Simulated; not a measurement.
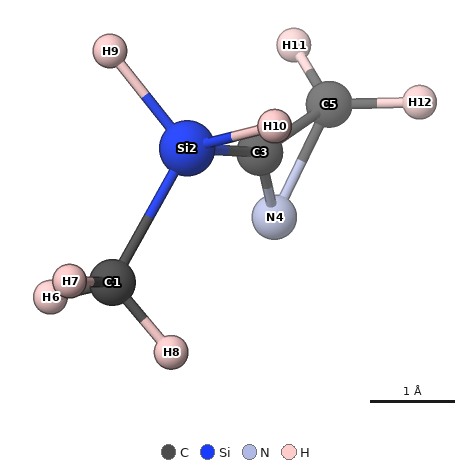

The structure as given in the input (ball-and-stick view, seen at a tilt; atoms are numbered from 1 in the order of the input).

# Molecular dynamics of C$_{3}$H$_{7}$NSi

The run: molecular dynamics of C$_{3}$H$_{7}$NSi. Method and program: RKS revPBE-d4/def2-SVP.

The geometry comes from this level: PBE0-D4/def2-TZVP. Figures and captions count atoms from 1; the log counts them from 0 in places.

**Input file**
```yaml
crystal:
  periodic: [false, false, false]
  atoms:
    - {symbol: C, position_ang: [-1.550038, 1.005119, 0.950406]}
    - {symbol: Si, position_ang: [0.196717, 0.938388, 0.311920]}
    - {symbol: C, position_ang: [0.529250, -0.721966, -0.465578]}
    - {symbol: N, position_ang: [-0.052079, -1.812903, -0.694340]}
    - {symbol: C, position_ang: [1.374989, -1.696503, -1.151189]}
    - {symbol: H, position_ang: [-2.261346, 0.849730, 0.136672]}
    - {symbol: H, position_ang: [-1.758161, 1.973904, 1.409938]}
    - {symbol: H, position_ang: [-1.714349, 0.226565, 1.698153]}
    - {symbol: H, position_ang: [0.455149, 1.958402, -0.737794]}
    - {symbol: H, position_ang: [1.201695, 1.109733, 1.393498]}
    - {symbol: H, position_ang: [1.540874, -1.619619, -2.221935]}
    - {symbol: H, position_ang: [2.114299, -2.266249, -0.595553]}
basis:
  gaussian: {orbitals: def2-SVP}
hamiltonian: {xc: {name: revPBE}, dispersion: d4}
md: {timestep: 2 fs, n_steps: 20, ensemble: nvt_nose_hoover, temperature: 300, initial_velocities: maxwell_boltzmann, seed: 11}
```

Run on 4 threads of Arm Neoverse V2, 23 GiB of memory available, shared host.

Command:
```bash
dft run in.yaml --threads 4 --pin off --events-out ev --progress --plain --max-ram 10444MiB
```

**Log**
```
Functional definition: revPBE
  name "revPBE"
  cite "Zhang & Yang, Phys. Rev. Lett. 80, 890 (1998) doi:10.1103/PhysRevLett.80.890"
  cite "Perdew, Burke & Ernzerhof, Phys. Rev. Lett. 77, 3865 (1996) doi:10.1103/PhysRevLett.77.3865"
  parameter kappa = 1.245
  parameter beta = 0.06672455060314922
  exchange = pbe_x(kappa = kappa, mu = beta*pi^2/3)
  correlation = pbe_c(beta = beta)
1248 factors; their error is unknown
mean field evaluation 1: about -12572.0057 eV, gradient 6.3e1 eV
mean field evaluation 2: about -12558.8477 eV, gradient 9.2e1 eV
mean field evaluation 4: about -12581.9561 eV, gradient 9.4e0 eV
mean field evaluation 8: about -12582.1481 eV, gradient 1.9e-1 eV
mean field evaluation 16: about -12582.0655 eV, gradient 4.4e-4 eV
mean field -12582.06549897 eV, -462.3823786567 hartree, gradient 1.8e-5 eV, S^2 0.000000; 0 other end points of the search recorded, 0 dependent functions left out
the calculation of the forces begins
reference -12582.06554632 eV, -462.3823803968 hartree; 23, 23 occupied and 86, 86 virtual orbitals, 1248 factors
md step     0: t =     0.00 fs  T =   300.0 K  F+E_penalty+E_count = -12582.80697642 eV  E_kin = 0.387780 eV  conserved = -12582.41919642 eV  (29 SCF iters)
these checks for a lower state are left out or cut short: starts, cluster_reference, orbital_swaps, neighbouring_geometries, increment
1248 factors; their error is unknown
mean field -12582.05491581 eV, -462.3819897330 hartree, gradient 1.6e-5 eV, S^2 0.000000; 0 other end points of the search recorded, 0 dependent functions left out
[... from here on the field's lines of each further geometry are left out, up to the last ...]
md step     1: t =     2.00 fs  T =   289.3 K  F+E_penalty+E_count = -12582.79459954 eV  E_kin = 0.373951 eV  conserved = -12582.42065036 eV  (31 SCF iters, 5 dispersion substeps)
md step     2: t =     4.00 fs  T =   212.0 K  F+E_penalty+E_count = -12582.68056989 eV  E_kin = 0.273988 eV  conserved = -12582.40659878 eV  (31 SCF iters, 5 dispersion substeps)
md step     3: t =     6.00 fs  T =   179.8 K  F+E_penalty+E_count = -12582.64637568 eV  E_kin = 0.232394 eV  conserved = -12582.41406714 eV  (31 SCF iters, 5 dispersion substeps)
md step     4: t =     8.00 fs  T =   158.7 K  F+E_penalty+E_count = -12582.61450451 eV  E_kin = 0.205080 eV  conserved = -12582.40963834 eV  (31 SCF iters, 5 dispersion substeps)
md step     5: t =    10.00 fs  T =   174.0 K  F+E_penalty+E_count = -12582.63384306 eV  E_kin = 0.224928 eV  conserved = -12582.40933518 eV  (32 SCF iters, 5 dispersion substeps)
md step     6: t =    12.00 fs  T =   219.7 K  F+E_penalty+E_count = -12582.70429918 eV  E_kin = 0.283972 eV  conserved = -12582.42107635 eV  (30 SCF iters, 5 dispersion substeps)
md step     7: t =    14.00 fs  T =   209.2 K  F+E_penalty+E_count = -12582.68045487 eV  E_kin = 0.270444 eV  conserved = -12582.41118134 eV  (31 SCF iters, 5 dispersion substeps)
md step     8: t =    16.00 fs  T =   207.1 K  F+E_penalty+E_count = -12582.67810214 eV  E_kin = 0.267634 eV  conserved = -12582.41211425 eV  (31 SCF iters, 5 dispersion substeps)
md step     9: t =    18.00 fs  T =   214.4 K  F+E_penalty+E_count = -12582.69112874 eV  E_kin = 0.277162 eV  conserved = -12582.41616202 eV  (31 SCF iters, 5 dispersion substeps)
md step    10: t =    20.00 fs  T =   208.7 K  F+E_penalty+E_count = -12582.67650474 eV  E_kin = 0.269703 eV  conserved = -12582.40961359 eV  (31 SCF iters, 5 dispersion substeps)
md step    11: t =    22.00 fs  T =   216.4 K  F+E_penalty+E_count = -12582.69566211 eV  E_kin = 0.279673 eV  conserved = -12582.41948977 eV  (31 SCF iters, 5 dispersion substeps)
md step    12: t =    24.00 fs  T =   173.6 K  F+E_penalty+E_count = -12582.63291954 eV  E_kin = 0.224364 eV  conserved = -12582.41274890 eV  (31 SCF iters, 5 dispersion substeps)
md step    13: t =    26.00 fs  T =   134.5 K  F+E_penalty+E_count = -12582.57521872 eV  E_kin = 0.173913 eV  conserved = -12582.40611505 eV  (31 SCF iters, 5 dispersion substeps)
md step    14: t =    28.00 fs  T =   152.0 K  F+E_penalty+E_count = -12582.60785809 eV  E_kin = 0.196448 eV  conserved = -12582.41687739 eV  (31 SCF iters, 5 dispersion substeps)
md step    15: t =    30.00 fs  T =   156.6 K  F+E_penalty+E_count = -12582.60695551 eV  E_kin = 0.202467 eV  conserved = -12582.41074620 eV  (31 SCF iters, 5 dispersion substeps)
md step    16: t =    32.00 fs  T =   174.1 K  F+E_penalty+E_count = -12582.63248470 eV  E_kin = 0.225058 eV  conserved = -12582.41461913 eV  (31 SCF iters, 5 dispersion substeps)
md step    17: t =    34.00 fs  T =   175.8 K  F+E_penalty+E_count = -12582.63572201 eV  E_kin = 0.227218 eV  conserved = -12582.41676617 eV  (31 SCF iters, 5 dispersion substeps)
md step    18: t =    36.00 fs  T =   157.6 K  F+E_penalty+E_count = -12582.59987263 eV  E_kin = 0.203759 eV  conserved = -12582.40547414 eV  (29 SCF iters, 5 dispersion substeps)
md step    19: t =    38.00 fs  T =   189.0 K  F+E_penalty+E_count = -12582.65221700 eV  E_kin = 0.244250 eV  conserved = -12582.41856188 eV  (31 SCF iters, 5 dispersion substeps)
the calculation of the forces begins
reference -12581.92257794 eV, -462.3771264057 hartree; 23, 23 occupied and 86, 86 virtual orbitals, 1248 factors
1248 factors; their error is unknown
mean field evaluation 192: about -12581.9223 eV, gradient 3.5e-1 eV
mean field -12581.92253002 eV, -462.3771246448 hartree, gradient 5.0e-5 eV, S^2 0.000000; 1 other end points of the search recorded, 0 dependent functions left out
the calculation of the forces begins
reference -12581.92257793 eV, -462.3771264057 hartree; 23, 23 occupied and 86, 86 virtual orbitals, 1248 factors
md step    20: t =    40.00 fs  T =   181.1 K  F+E_penalty+E_count = -12582.63667948 eV  E_kin = 0.234035 eV  conserved = -12582.41463706 eV  (31 SCF iters, 5 dispersion substeps)
```

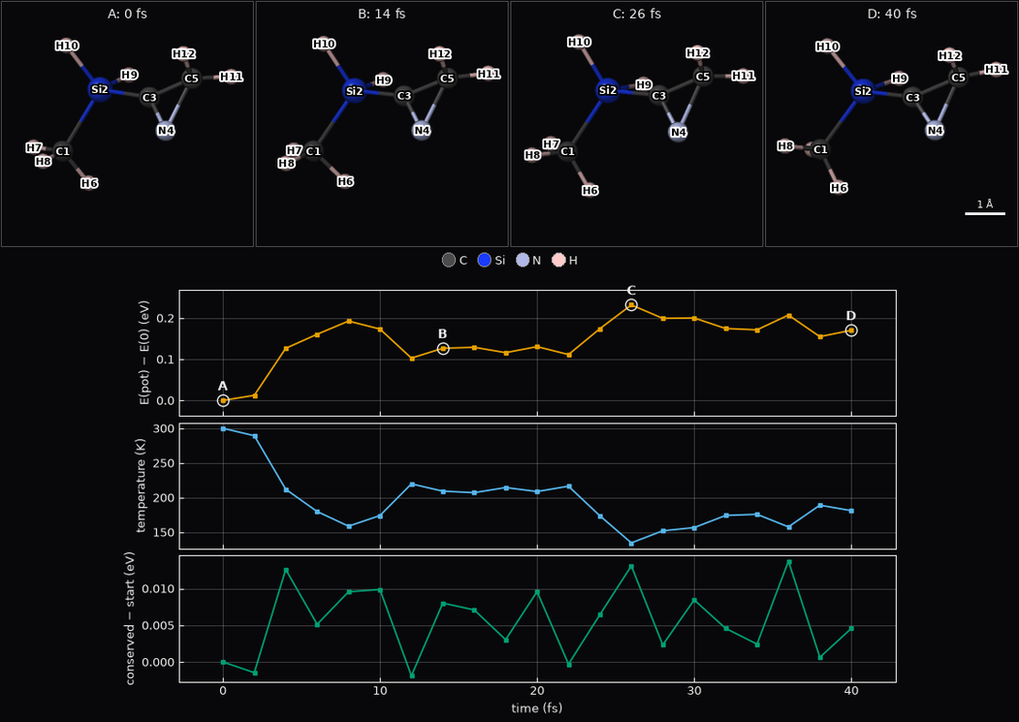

Frames of the molecular dynamics (ball-and-stick, seen at a tilt) above the curves, on which the letters mark them. The trajectory kept here has 21 frames over 40 fs. The temperature starts at 300 K, ranges from 135 to 300 K and averages 174 K over the second half. The potential energy ends 0.170 eV above its first value. The conserved quantity stays within 0.016 eV. After an unweighted best fit of the last frame on the first, the root-mean-square displacement is 0.31 Å, and H8 has moved furthest (0.61 Å).

```
Total energy: -12582.63672740 eV, -462.4033709144 hartree
Atom 0 at    -1.591403     1.184490     1.048178 Å, force     0.488418    -0.652308    -0.351933 eV/Å
Atom 1 at     0.146105     0.914958     0.337272 Å, force     0.024770     0.179238    -0.919342 eV/Å
Atom 2 at     0.552935    -0.801416    -0.421143 Å, force     0.295573     0.175478    -0.190425 eV/Å
Atom 3 at     0.007431    -1.882847    -0.832286 Å, force    -0.906257    -0.015409    -0.006689 eV/Å
Atom 4 at     1.443279    -1.731260    -1.205506 Å, force    -0.074723     0.668798     1.273648 eV/Å
Atom 5 at    -2.400595     0.670189     0.526915 Å, force    -0.254351    -0.639172    -0.248434 eV/Å
Atom 6 at    -1.847675     2.228474     0.913134 Å, force     0.022631     1.001451     0.283841 eV/Å
Atom 7 at    -1.573828     0.890729     2.107049 Å, force    -0.217482     0.072533     0.280097 eV/Å
Atom 8 at     0.413474     1.857340    -0.862127 Å, force    -0.139182    -0.384232     0.456004 eV/Å
Atom 9 at     1.098990     1.321931     1.414842 Å, force     0.283748    -0.206530     0.040095 eV/Å
Atom 10 at     1.745568    -1.535648    -2.227686 Å, force    -0.074425     0.175030    -0.789835 eV/Å
Atom 11 at     2.122373    -2.352281    -0.625905 Å, force     0.551281    -0.374878     0.172973 eV/Å
Dipole moment:     0.025031     0.351556     0.183272 e Å
```

**Trajectory as extended XYZ (Å, eV, eV/Å), 9 of the 21 frames kept, from step=0 to step=20**
```
12
Properties=species:S:1:pos:R:3:forces:R:3 step=0 time_fs=0.0 energy=-12582.80698 temperature=300.0
C    -1.5500    1.0051    0.9504    0.1186   0.0160  -0.0351
Si    0.1967    0.9384    0.3119    0.1212   0.0055  -0.0403
C     0.5292   -0.7220   -0.4656    0.4838   1.3521   0.3671
N    -0.0521   -1.8129   -0.6943   -1.2304  -1.3919  -0.1198
C     1.3750   -1.6965   -1.1512    0.1777   0.0278  -0.0516
H    -2.2613    0.8497    0.1367   -0.3658  -0.0836  -0.4201
H    -1.7582    1.9739    1.4099   -0.1228   0.4976   0.2415
H    -1.7143    0.2266    1.6982   -0.0844  -0.4042   0.3832
H     0.4551    1.9584   -0.7378    0.0571   0.2498  -0.2251
H     1.2017    1.1097    1.3935    0.2237   0.0604   0.2502
H     1.5409   -1.6196   -2.2219    0.1373   0.0307  -0.6667
H     2.1143   -2.2662   -0.5956    0.4840  -0.3603   0.3168
12
Properties=species:S:1:pos:R:3:forces:R:3 step=2 time_fs=4.0 energy=-12582.68057 temperature=212.0
C    -1.5486    1.0366    0.9741   -1.3210   0.0877   0.1081
Si    0.1873    0.9208    0.3057    0.6144   0.9709   1.4015
C     0.5387   -0.6977   -0.4459    0.2796  -1.8158  -1.0209
N    -0.0432   -1.8193   -0.7063   -0.3210   0.3238   0.0216
C     1.3781   -1.7127   -1.1687    0.6723   0.4139   0.0826
H    -2.2099    0.7612    0.0889    0.1987   0.5419   0.6711
H    -1.8060    2.0723    1.4000    0.2234  -0.9953  -0.6750
H    -1.8215    0.2854    1.7647    0.4022   0.2589  -0.2684
H     0.4194    1.9639   -0.7171    0.0502   0.2716  -0.3934
H     1.2365    1.1516    1.4065   -0.2693  -0.1207  -0.3485
H     1.6163   -1.6010   -2.2763   -0.3408  -0.1557   0.9113
H     2.1168   -2.2925   -0.5534   -0.1885   0.2188  -0.4899
12
Properties=species:S:1:pos:R:3:forces:R:3 step=5 time_fs=10.0 energy=-12582.63384 temperature=174.0
C    -1.5689    1.0766    1.0091    0.5722  -0.4907  -0.6110
Si    0.1788    0.9063    0.3094    0.1500   1.8639   0.6213
C     0.5588   -0.7072   -0.4419    0.0801  -2.0426  -1.1507
N    -0.0355   -1.8209   -0.7237   -0.1071   0.4872  -0.0257
C     1.3937   -1.7255   -1.1840   -0.4438   0.9474   1.2223
H    -2.1354    0.7568    0.1389   -0.8790  -0.0683  -0.5932
H    -1.8479    2.0975    1.2565   -0.0149   0.6894   0.0844
H    -1.8725    0.4164    1.8173    0.1348  -0.4652   0.6013
H     0.3712    2.0049   -0.7589   -0.0970  -0.5196   0.2616
H     1.2275    1.1816    1.3420    0.1889  -0.0579   0.1048
H     1.6520   -1.6013   -2.2290   -0.1505   0.0832  -0.8052
H     2.1019   -2.2981   -0.5956    0.5663  -0.4267   0.2900
12
Properties=species:S:1:pos:R:3:forces:R:3 step=8 time_fs=16.0 energy=-12582.67810 temperature=207.1
C    -1.5887    1.1038    1.0265   -0.5659  -0.4424  -0.7732
Si    0.1725    0.9118    0.3215    0.0489   0.0601   0.4546
C     0.5824   -0.7632   -0.4654    0.0326   2.2931   0.9680
N    -0.0339   -1.8169   -0.7428   -1.1133  -1.8029  -0.4020
C     1.4105   -1.7196   -1.1751    1.2619  -0.7604  -0.6048
H    -2.2435    0.7794    0.1516    0.2698  -0.0776   0.7771
H    -1.8564    2.1907    1.1216    0.3284  -0.4174   0.3668
H    -1.8449    0.4951    1.9479    0.1796   0.5476  -0.6829
H     0.3001    1.9180   -0.7553    0.0890   0.2641  -0.4309
H     1.2688    1.1912    1.3028    0.0572  -0.0090   0.1620
H     1.6100   -1.5978   -2.2719   -0.0943  -0.0520   0.4369
H     2.1682   -2.3579   -0.6332   -0.4940   0.3969  -0.2717
12
Properties=species:S:1:pos:R:3:forces:R:3 step=10 time_fs=20.0 energy=-12582.67650 temperature=208.7
C    -1.6076    1.1182    1.0252    1.0786  -0.4722  -0.6222
Si    0.1685    0.9178    0.3322    0.4195  -0.2283   0.1265
C     0.5983   -0.7743   -0.4705   -0.9633   1.2744   1.0087
N    -0.0455   -1.8339   -0.7601    0.1372  -0.4140   0.0378
C     1.4368   -1.7224   -1.1762   -0.5358  -0.1816  -0.3174
H    -2.3041    0.7751    0.2627   -0.4385  -0.5167  -0.4520
H    -1.8003    2.1817    1.0858   -0.0362   0.9292   0.4108
H    -1.8005    0.6095    1.9665   -0.1269  -0.2275   0.5613
H     0.2637    1.8804   -0.8070    0.1392   0.1799  -0.1416
H     1.3196    1.1973    1.3153   -0.5247  -0.0257  -0.2370
H     1.5584   -1.6027   -2.2425    0.3915   0.0993  -0.8744
H     2.1620   -2.3582   -0.6841    0.4592  -0.4168   0.4995
12
Properties=species:S:1:pos:R:3:forces:R:3 step=12 time_fs=24.0 energy=-12582.63292 temperature=173.6
C    -1.6159    1.1280    1.0165    0.0771   0.6285   0.3014
Si    0.1665    0.9227    0.3432    0.0059  -0.1487  -1.1063
C     0.6023   -0.7699   -0.4633   -1.4216  -0.8832   0.2180
N    -0.0555   -1.8554   -0.7771    1.5589   1.2703   0.4475
C     1.4586   -1.7287   -1.1829   -0.6711  -0.2035  -0.8920
H    -2.4070    0.7084    0.3350    0.4920   0.2532   0.2243
H    -1.7452    2.2651    1.1060   -0.0631  -1.0547  -0.1368
H    -1.7678    0.7060    2.0410    0.0823   0.0249  -0.3118
H     0.2480    1.8674   -0.8769    0.1344  -0.2278   0.5266
H     1.2993    1.2012    1.2989   -0.2299   0.1243   0.0736
H     1.5604   -1.5981   -2.3007    0.3550  -0.1006   0.7564
H     2.1994   -2.3986   -0.6792   -0.3200   0.3172  -0.1009
12
Properties=species:S:1:pos:R:3:forces:R:3 step=15 time_fs=30.0 energy=-12582.60696 temperature=156.6
C    -1.6228    1.1487    1.0137    1.4418  -0.4846   0.7078
Si    0.1620    0.9273    0.3482   -0.5716  -0.9269  -0.8641
C     0.5778   -0.7848   -0.4489   -0.1117  -0.6650  -0.1806
N    -0.0396   -1.8629   -0.7942    0.9902   0.5499   0.0646
C     1.4726   -1.7410   -1.2051   -1.6597   0.7784   0.8871
H    -2.4388    0.6771    0.4780   -0.4022  -0.1355  -0.6662
H    -1.7047    2.2232    1.0943   -0.4799   1.0722  -0.3295
H    -1.6963    0.8411    2.0621    0.0470  -0.4805   0.4573
H     0.2647    1.8027   -0.8543    0.1874   0.3091  -0.1295
H     1.2346    1.2482    1.3203    0.1329   0.1171   0.3029
H     1.6576   -1.6044   -2.2639    0.0912   0.2093  -0.7049
H     2.1788   -2.3835   -0.6879    0.3346  -0.3436   0.4551
12
Properties=species:S:1:pos:R:3:forces:R:3 step=18 time_fs=36.0 energy=-12582.59987 temperature=157.6
C    -1.6035    1.1666    1.0306   -0.5492   0.3102   0.5067
Si    0.1521    0.9220    0.3430    0.2045  -0.3784  -0.3050
C     0.5515   -0.8106   -0.4361    1.4110   2.0968   0.5277
N    -0.0034   -1.8622   -0.8116   -1.3138  -1.9351  -0.8048
C     1.4529   -1.7382   -1.2118    0.7227   0.0790   0.7353
H    -2.4757    0.6621    0.4998    0.9028   0.2690   0.3319
H    -1.7902    2.2920    0.9820    0.0988  -0.8648   0.1272
H    -1.6071    0.8692    2.1288   -0.1686   0.1859  -0.8224
H     0.3431    1.8195   -0.8504    0.0724   0.0535   0.0157
H     1.1848    1.3210    1.4125   -0.3353  -0.3066  -0.4079
H     1.7598   -1.5694   -2.2831   -0.5328   0.0112   0.5685
H     2.1729   -2.3906   -0.6263   -0.5125   0.4792  -0.4728
12
Properties=species:S:1:pos:R:3:forces:R:3 step=20 time_fs=40.0 energy=-12582.63668 temperature=181.1
C    -1.5914    1.1845    1.0482    0.4884  -0.6523  -0.3519
Si    0.1461    0.9150    0.3373    0.0248   0.1792  -0.9193
C     0.5529   -0.8014   -0.4211    0.2956   0.1755  -0.1904
N     0.0074   -1.8828   -0.8323   -0.9063  -0.0154  -0.0067
C     1.4433   -1.7313   -1.2055   -0.0747   0.6688   1.2736
H    -2.4006    0.6702    0.5269   -0.2544  -0.6392  -0.2484
H    -1.8477    2.2285    0.9131    0.0226   1.0015   0.2838
H    -1.5738    0.8907    2.1070   -0.2175   0.0725   0.2801
H     0.4135    1.8573   -0.8621   -0.1392  -0.3842   0.4560
H     1.0990    1.3219    1.4148    0.2837  -0.2065   0.0401
H     1.7456   -1.5356   -2.2277   -0.0744   0.1750  -0.7898
H     2.1224   -2.3523   -0.6259    0.5513  -0.3749   0.1730
```

**Results in brief**

```tsv
quantity	value
outcome	finished
mean temperature over the second half	174 K
trajectory	20 steps, 40 fs
ensemble	nvt_nose_hoover
temperature in the input	300 K
time step	2 fs
potential energy (last step)	−12582.6367 eV
mean-field energy (last step)	−12581.9226 eV
dispersion energy (last step)	−0.7141 eV
SCF solution under orbital rotations (last step)	stable
largest force (length of the vector) (last step)	1.441 eV/Å
dipole moment (last step)	1.91 D
wall time	20 s (CPU time 73 s)
peak memory	0.52 GiB
```

**Remarks**

So short a trajectory is not equilibrated. The mean temperature stays far from the 300 K of the thermostat over the second half: the run isn't equilibrated.
